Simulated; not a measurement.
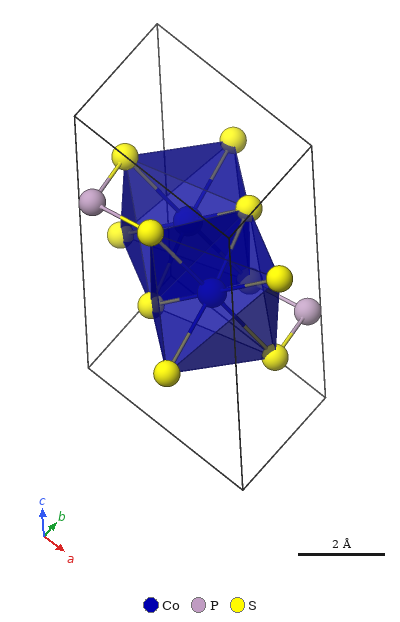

Figure 1. The starting structure (polyhedral view of the cell of the calculation, seen at an oblique angle; polyhedra are completed across the faces of the cell).

**CoPS3: geometry relaxation (part 1 of 3)**

CoPS3 (10 atoms in the cell), computed with DFT PBE+D3(BJ), scalar-relativistic, plane waves, PAW, spin-polarised.

The structure derives from a Materials Project entry. Figures and captions count atoms from 1; the log counts them from 0 in places.

Input:
```yaml
crystal:
  lattice:
    - [2.885212, -4.996434, 0.0]
    - [2.885212, 4.996434, 0.0]
    - [-1.929469, 0.0, 6.582671]
  atoms:
    - { symbol: Co, position: [0.333284, 0.666716, 0.5], spin: 1.5 }
    - { symbol: Co, position: [0.666716, 0.333284, 0.5], spin: 1.5 }
    - { symbol: P, position: [0.055655, 0.055655, 0.664321] }
    - { symbol: P, position: [0.944345, 0.944345, 0.335679] }
    - { symbol: S, position: [0.0727, 0.427387, 0.717393] }
    - { symbol: S, position: [0.572613, 0.9273, 0.282607] }
    - { symbol: S, position: [0.2811, 0.2811, 0.281847] }
    - { symbol: S, position: [0.7189, 0.7189, 0.718153] }
    - { symbol: S, position: [0.427387, 0.0727, 0.717393] }
    - { symbol: S, position: [0.9273, 0.572613, 0.282607] }
basis:
  ecutwfc: 420
  ecutrho_ratio: 4
kpoints:
  mp_grid: { grid: [8, 8, 6] }
hamiltonian:
  xc: pbe
  dispersion: d3bj
scf:
  occupations: { method: gaussian, width: 0.05 }
output:
  forces: true
  stress: true
  eigenvalues: true
  populations: true
magnetization:
  spin_polarized: true
relax:
  f_tol: 0.01
  max_steps: 60
  cell: { stress_tol: 0.04 }
```

Run as:
```bash
dft run input.yaml --threads 4 --pin off --max-ram 10240MiB --backend cpu --events-out ev --progress --plain --runs-dir out
```

Log:
```
Engine: dft, x86_64-unknown-linux-gnu
Pseudopotentials: kind: paw
Pseudopotential: Co, paw, valence charge 17, recommended cutoff 420 eV (normal), Co.paw
Pseudopotential: P, paw, valence charge 5, recommended cutoff 420 eV (normal), P.paw
Pseudopotential: S, paw, valence charge 6, recommended cutoff 420 eV (normal), S.paw
Functional definition: PBE
  parameter kappa = 0.804
  parameter beta = 0.06672455060314922
  exchange = pbe_x(kappa = kappa, mu = beta*pi^2/3)
  correlation = pbe_c(beta = beta)
Crystal: 10 atoms, lattice volume = 189.789 Å³
Basis set: ecut = 420 eV, 3715 PW (Γ), exchange–correlation on 80×80×96 points (8 copies of the dense FFT grid, shifted against one another)
Bands: 52, of which v1, the nominal top of the filled ones, is band 40 counted from 1 (39 counted from 0)
Symmetry: 4 space group operations
Space group: C2/m (ITA 12), of the structure as read, at distance tolerance 5.7e-5 Å
Magnetic group: BNS 12.58 (UNI 65), of the structure as read, at distance tolerance 5.7e-5 Å
k-points: 114 of 384
Non-local potential: Co, projectors of the file, l = 0: 3, l = 1: 2, l = 2: 3, l = 3: 1
Non-local potential: P, projectors of the file, l = 0: 2, l = 1: 2, l = 2: 2
Non-local potential: S, projectors of the file, l = 0: 2, l = 1: 2, l = 2: 2
PAW form: soft (Blöchl's): semilocal exchange-correlation on the pseudo side does not see the compensation charge
PAW one-centre angular grid: Co, 590 points (default); XC on 64 Gauss nodes
PAW one-centre angular grid: P, 110 points (default); XC on 64 Gauss nodes
PAW one-centre angular grid: S, 110 points (default); XC on 64 Gauss nodes
Initial density: superposition of atomic densities (chi_scale 0.1, normalization cell, long waves kept (reshape's long-wave potential 0.10 eV rms))
Starting moments: Σ|m| = 3 μB on 2 of 10 sites
Initial wavefunctions: pseudopotential atomic-orbital guess
Functional: x = pbe(κ = 0.804, μ = 0.2195149727645171), c = pbe(β = 0.06672455060314922)
SCF iter   1: F=—  HF=-17177.980686 eV  |F-HF|=—  |Δ(HF+E_count)|=         —  Δρ=4.98e-2 (↑3.25e-2 ↓4.98e-2)  dr2=1.78e1  dr2_m=2.28e-1  M=2.474 μB ∫|m|=2.674 μB  β_m=0.30  ethr=3.10e-3  ⟨swp⟩=8.1  Hψ=54273  notcnv=0  defer=187
Mixer restart at iter 1: flushing history
preconditioner: auto → Kerker (q_TF=auto, 2.362 Å⁻¹)  [metal: Δε(μ)=0.003 eV  Ē_g=8.919 eV  σ=0.050 eV  W_gap=0.03  n_scr=42 (ndim 8)  ℏωp=21.6 eV  f_vac=0.070  D(μ)=9.40/eV (n_scr^D=86)]
spin=Collinear: Kerker preconditioning applied to the charge; magnetization (m = ρ↑ − ρ↓) channel mixes plain (no charge-response kernel on spin).
SCF iter   2: F=—  HF=-17180.803898 eV  |F-HF|=—  |Δ(HF+E_count)|=    2.82e0  Δρ=3.10e-2 (↑1.79e-2 ↓3.10e-2)  dr2=7.24e0  dr2_m=2.65e-1  M=2.238 μB ∫|m|=2.557 μB  β_m=0.45  ethr=3.10e-3  ⟨swp⟩=3.3  Hψ=21804  notcnv=0  defer=1272
SCF iter   3: F=—  HF=-17181.630632 eV  |F-HF|=—  |Δ(HF+E_count)|=   8.27e-1  Δρ=2.29e-2 (↑8.76e-3 ↓2.29e-2)  dr2=3.86e0  dr2_m=1.77e-1  M=2.000 μB ∫|m|=2.377 μB  β_m=0.51  ethr=3.10e-3  ⟨swp⟩=3.0  Hψ=18307  notcnv=0  defer=1304
SCF iter   4: F=—  HF=-17180.920523 eV  |F-HF|=—  |Δ(HF+E_count)|=   7.10e-1  Δρ=1.53e-2 (↑1.53e-2 ↓1.04e-2)  dr2=7.02e-1  dr2_m=2.61e-2  M=2.000 μB ∫|m|=2.286 μB  β_m=0.68  ethr=3.10e-3  ⟨swp⟩=3.3  Hψ=20070  notcnv=0  defer=1295
SCF iter   5: F=—  HF=-17181.450260 eV  |F-HF|=—  |Δ(HF+E_count)|=   5.30e-1  Δρ=7.83e-3 (↑7.83e-3 ↓3.95e-3)  dr2=2.12e-1  dr2_m=8.13e-3  M=2.000 μB ∫|m|=2.290 μB  β_m=0.84  ethr=8.77e-4  ⟨swp⟩=3.7  Hψ=18681  notcnv=0  defer=962
SCF iter   6: F=—  HF=-17181.482419 eV  |F-HF|=—  |Δ(HF+E_count)|=         —  Δρ=9.61e-4 (↑8.71e-4 ↓9.61e-4)  dr2=2.14e-2  dr2_m=3.48e-4  M=2.000 μB ∫|m|=2.270 μB  β_m=0.84  ethr=2.65e-4  ⟨swp⟩=3.1  Hψ=21282  notcnv=0  defer=962
Mixer restart at iter 6: flushing history
SCF iter   7: F=—  HF=-17181.484084 eV  |F-HF|=—  |Δ(HF+E_count)|=   1.67e-3  Δρ=1.60e-3 (↑1.31e-3 ↓1.60e-3)  dr2=2.45e-2  dr2_m=4.49e-5  M=2.000 μB ∫|m|=2.264 μB  β_m=0.92  ethr=2.67e-5  ⟨swp⟩=2.1  Hψ=18763  notcnv=0  defer=964
SCF iter   8: F=—  HF=-17181.486431 eV  |F-HF|=—  |Δ(HF+E_count)|=   2.35e-3  Δρ=2.19e-3 (↑2.19e-3 ↓1.75e-3)  dr2=2.04e-2  dr2_m=9.31e-5  M=2.000 μB ∫|m|=2.263 μB  β_m=0.71  ethr=2.67e-5  ⟨swp⟩=2.0  Hψ=20724  notcnv=0  defer=996
SCF iter   9: F=—  HF=-17181.484334 eV  |F-HF|=—  |Δ(HF+E_count)|=   2.10e-3  Δρ=5.33e-4 (↑3.68e-4 ↓5.33e-4)  dr2=1.95e-3  dr2_m=1.72e-5  M=2.000 μB ∫|m|=2.260 μB  β_m=0.85  ethr=2.54e-5  ⟨swp⟩=2.1  Hψ=17540  notcnv=0  defer=983
SCF iter  10: F=—  HF=-17181.485239 eV  |F-HF|=—  |Δ(HF+E_count)|=   9.05e-4  Δρ=5.23e-4 (↑5.23e-4 ↓5.03e-4)  dr2=1.82e-3  dr2_m=5.60e-7  M=2.000 μB ∫|m|=2.263 μB  β_m=0.88  ethr=2.44e-6  ⟨swp⟩=2.0  Hψ=19649  notcnv=0  defer=993
SCF iter  11: F=—  HF=-17181.485174 eV  |F-HF|=—  |Δ(HF+E_count)|=   6.44e-5  Δρ=2.03e-4 (↑2.03e-4 ↓9.17e-5)  dr2=1.21e-4  dr2_m=5.56e-6  M=2.000 μB ∫|m|=2.262 μB  β_m=0.94  ethr=2.28e-6  ⟨swp⟩=2.0  Hψ=16325  notcnv=0  defer=996
SCF iter  12: F=—  HF=-17181.485172 eV  |F-HF|=—  |Δ(HF+E_count)|=   2.06e-6  Δρ=1.91e-5 (↑1.91e-5 ↓1.64e-5)  dr2=1.85e-6  dr2_m=1.75e-8  M=2.000 μB ∫|m|=2.263 μB  β_m=0.94  ethr=1.51e-7  ⟨swp⟩=2.3  Hψ=17322  notcnv=0  defer=989
SCF iter  13: F=—  HF=-17181.485165 eV  |F-HF|=—  |Δ(HF+E_count)|=   7.46e-6  Δρ=2.33e-5 (↑2.33e-5 ↓1.49e-5)  dr2=2.45e-6  dr2_m=3.35e-8  M=2.000 μB ∫|m|=2.263 μB  β_m=0.94  ethr=2.31e-9  ⟨swp⟩=2.8  Hψ=22539  notcnv=0  defer=989
SCF iter  14: F=—  HF=-17181.485165 eV  |F-HF|=—  |Δ(HF+E_count)|=   7.34e-8  Δρ=3.11e-6 (↑3.11e-6 ↓2.43e-6)  dr2=1.04e-7  dr2_m=4.72e-10  M=2.000 μB ∫|m|=2.263 μB  β_m=0.97  ethr=2.31e-9  ⟨swp⟩=2.0  Hψ=13591  notcnv=0  defer=989
SCF iter  15: F=—  HF=-17181.485165 eV  |F-HF|=—  |Δ(HF+E_count)|=   5.85e-8  Δρ=4.68e-6 (↑4.26e-6 ↓4.68e-6)  dr2=1.35e-7  dr2_m=1.39e-10  M=2.000 μB ∫|m|=2.263 μB  β_m=0.98  ethr=1.30e-10  ⟨swp⟩=2.7  Hψ=23812  notcnv=0  defer=989
SCF iter  16: F=-17181.485165 eV  HF=-17181.485165 eV  |F-HF|=5.68e-10  |Δ(HF+E_count)|=   6.24e-9  Δρ=5.30e-7 (↑4.48e-7 ↓5.30e-7)  dr2=3.35e-9  dr2_m=1.08e-11  M=2.000 μB ∫|m|=2.263 μB  ethr=1.25e-10  ⟨swp⟩=13.8  Hψ=60911  notcnv=0
SCF 1 converged in 16 iterations: F = -17181.485165 eV  dr2 = 3.35e-9
  greatest PAW one-centre occupation: 1.001 electrons in one spin orbital (limit 2), on the Co atom at site 1 (counted from 0), in its partial waves of l = 1
relax step   1: F+E_penalty+E_count = -17181.48516496 eV  Δ(F+E_penalty+E_count) = +0.000e0 eV  max|allowed force component| = 8.406e-2 eV/Å  Δτ_max = 0.0000 Å  P = -2.113 GPa  Ω = 189.789 Å³  (16 SCF iters, dr2 threshold 1.00e-7 eV, accepted)
Crystal: 10 atoms, lattice volume = 175.122 Å³
Basis set: ecut = 420 eV, 3455 PW (Γ), exchange–correlation on 80×80×96 points (8 copies of the dense FFT grid, shifted against one another)
Initial density: handed on by an earlier stage of this run
Starting moments: Σ|m| = 3 μB on 2 of 10 sites; this step starts from the density that it was given
Initial wavefunctions: those handed on with the density
iter 1 solved again at ethr=2.80e-4 eV; its pass at ethr=3.10e-3 eV (dr2=2.24e-1 eV) is discarded
SCF iter   1: F=—  HF=-17181.638012 eV  |F-HF|=—  |Δ(HF+E_count)|=         —  Δρ=5.95e-3 (↑4.20e-3 ↓5.95e-3)  dr2=2.23e-1  dr2_m=4.83e-3  M=2.000 μB ∫|m|=2.223 μB  β_m=0.30  ethr=2.80e-4  ⟨swp⟩=2.9  Hψ=71604  notcnv=0
preconditioner: auto → Kerker (q_TF=auto, 2.394 Å⁻¹)  [metal: Δε(μ)=0.009 eV  Ē_g=8.840 eV  σ=0.050 eV  W_gap=0.11  n_scr=42 (ndim 8)  ℏωp=22.4 eV  f_vac=0.024  D(μ)=2.13/eV (n_scr^D=12)]
spin=Collinear: Kerker preconditioning applied to the charge; magnetization (m = ρ↑ − ρ↓) channel mixes plain (no charge-response kernel on spin).
SCF iter   2: F=—  HF=-17181.636473 eV  |F-HF|=—  |Δ(HF+E_count)|=   1.54e-3  Δρ=3.92e-3 (↑3.12e-3 ↓3.92e-3)  dr2=1.13e-1  dr2_m=2.89e-3  M=2.000 μB ∫|m|=2.225 μB  β_m=0.53  ethr=2.78e-4  ⟨swp⟩=2.0  Hψ=18741  notcnv=0
SCF iter   3: F=—  HF=-17181.624001 eV  |F-HF|=—  |Δ(HF+E_count)|=   1.25e-2  Δρ=2.10e-3 (↑1.91e-3 ↓2.10e-3)  dr2=4.84e-2  dr2_m=8.40e-5  M=2.000 μB ∫|m|=2.231 μB  β_m=0.49  ethr=1.41e-4  ⟨swp⟩=2.4  Hψ=19381  notcnv=0
SCF iter   4: F=—  HF=-17181.615543 eV  |F-HF|=—  |Δ(HF+E_count)|=   8.46e-3  Δρ=1.11e-3 (↑8.70e-4 ↓1.11e-3)  dr2=6.17e-3  dr2_m=8.68e-5  M=2.000 μB ∫|m|=2.236 μB  β_m=0.74  ethr=6.05e-5  ⟨swp⟩=2.3  Hψ=18263  notcnv=0
SCF iter   5: F=—  HF=-17181.618190 eV  |F-HF|=—  |Δ(HF+E_count)|=   2.65e-3  Δρ=3.29e-4 (↑2.70e-4 ↓3.29e-4)  dr2=1.18e-3  dr2_m=2.60e-6  M=2.000 μB ∫|m|=2.239 μB  β_m=0.84  ethr=7.71e-6  ⟨swp⟩=2.3  Hψ=20200  notcnv=0  defer=63
SCF iter   6: F=—  HF=-17181.618259 eV  |F-HF|=—  |Δ(HF+E_count)|=   6.92e-5  Δρ=3.86e-4 (↑3.86e-4 ↓3.38e-4)  dr2=7.96e-4  dr2_m=1.16e-6  M=2.000 μB ∫|m|=2.239 μB  β_m=0.92  ethr=1.48e-6  ⟨swp⟩=2.6  Hψ=21674  notcnv=0  defer=259
SCF iter   7: F=—  HF=-17181.618345 eV  |F-HF|=—  |Δ(HF+E_count)|=   8.57e-5  Δρ=1.59e-4 (↑1.59e-4 ↓1.27e-4)  dr2=1.54e-4  dr2_m=6.30e-7  M=2.000 μB ∫|m|=2.239 μB  β_m=0.84  ethr=9.95e-7  ⟨swp⟩=1.8  Hψ=12693  notcnv=0  defer=266
SCF iter   8: F=—  HF=-17181.618344 eV  |F-HF|=—  |Δ(HF+E_count)|=   1.01e-6  Δρ=3.05e-5 (↑3.05e-5 ↓2.50e-5)  dr2=4.83e-6  dr2_m=3.11e-8  M=2.000 μB ∫|m|=2.239 μB  β_m=0.92  ethr=1.93e-7  ⟨swp⟩=2.0  Hψ=16756  notcnv=0  defer=257
SCF iter   9: F=—  HF=-17181.618347 eV  |F-HF|=—  |Δ(HF+E_count)|=   2.98e-6  Δρ=7.11e-6 (↑6.52e-6 ↓7.11e-6)  dr2=5.92e-7  dr2_m=1.00e-9  M=2.000 μB ∫|m|=2.239 μB  β_m=0.96  ethr=6.03e-9  ⟨swp⟩=2.5  Hψ=19611  notcnv=0  defer=293
SCF iter  10: F=-17181.618347 eV  HF=-17181.618347 eV  |F-HF|=2.25e-7  |Δ(HF+E_count)|=   3.60e-7  Δρ=6.58e-6 (↑6.58e-6 ↓6.40e-6)  dr2=2.87e-7  dr2_m=1.37e-10  M=2.000 μB ∫|m|=2.239 μB  ethr=7.40e-10  ⟨swp⟩=8.4  Hψ=55797  notcnv=0
SCF 2 converged in 10 iterations: F = -17181.618347 eV  dr2 = 2.87e-7
[... from here on the iterations of each SCF are left out, up to the last one ...]
relax step   2: F+E_penalty+E_count = -17181.61834665 eV  Δ(F+E_penalty+E_count) = -1.332e-1 eV  max|allowed force component| = 2.418e-1 eV/Å  Δτ_max = 0.1038 Å  P = -0.678 GPa  Ω = 175.122 Å³  energy of the carried Pulay correction = +2.780e-3 eV  (10 SCF iters, dr2 threshold 1.00e-6 eV, accepted)
Crystal: 10 atoms, lattice volume = 166.386 Å³
Basis set: ecut = 420 eV, 3267 PW (Γ), exchange–correlation on 80×80×96 points (8 copies of the dense FFT grid, shifted against one another)
preconditioner: auto → Kerker (q_TF=auto, 2.415 Å⁻¹)  [metal: Δε(μ)=0.026 eV  Ē_g=8.893 eV  σ=0.050 eV  W_gap=0.28  n_scr=38 (ndim 8)  ℏωp=23.0 eV  f_vac=0.010  D(μ)=2.15/eV (n_scr^D=12)]
spin=Collinear: Kerker preconditioning applied to the charge; magnetization (m = ρ↑ − ρ↓) channel mixes plain (no charge-response kernel on spin).
SCF 3 converged in 9 iterations: F = -17181.669903 eV  dr2 = 4.16e-7
relax step   3: F+E_penalty+E_count = -17181.66990329 eV  Δ(F+E_penalty+E_count) = -5.156e-2 eV  max|allowed force component| = 1.608e-1 eV/Å  Δτ_max = 0.0601 Å  P = +0.543 GPa  Ω = 166.386 Å³  energy of the carried Pulay correction = +4.545e-3 eV  (9 SCF iters, dr2 threshold 1.00e-6 eV, accepted)
Crystal: 10 atoms, lattice volume = 168.590 Å³
Basis set: ecut = 420 eV, 3299 PW (Γ), exchange–correlation on 80×80×96 points (8 copies of the dense FFT grid, shifted against one another)
preconditioner: auto → Kerker (q_TF=auto, 2.218 Å⁻¹)  [metal: Δε(μ)=0.002 eV  Ē_g=8.876 eV  σ=0.050 eV  W_gap=0.03  n_scr=26 (ndim 8)  ℏωp=22.9 eV  f_vac=0.019  D(μ)=2.18/eV (n_scr^D=12)]
spin=Collinear: Kerker preconditioning applied to the charge; magnetization (m = ρ↑ − ρ↓) channel mixes plain (no charge-response kernel on spin).
SCF 4 converged in 9 iterations: F = -17181.678471 eV  dr2 = 3.80e-7
relax step   4: F+E_penalty+E_count = -17181.67847107 eV  Δ(F+E_penalty+E_count) = -8.568e-3 eV  max|allowed force component| = 6.783e-2 eV/Å  Δτ_max = 0.0308 Å  P = +0.344 GPa  Ω = 168.590 Å³  energy of the carried Pulay correction = +4.091e-3 eV  (9 SCF iters, dr2 threshold 1.00e-6 eV, accepted)
```

Cost: the PBE+D3(BJ) cell relaxation behind this (10 atoms in its input) took 3.4 min (wall time) on 4 threads of Intel Xeon 6975P-C (Granite Rapids), with a peak memory of 1.7 GiB. The host was shared, so the time is rough. The program was a development build.
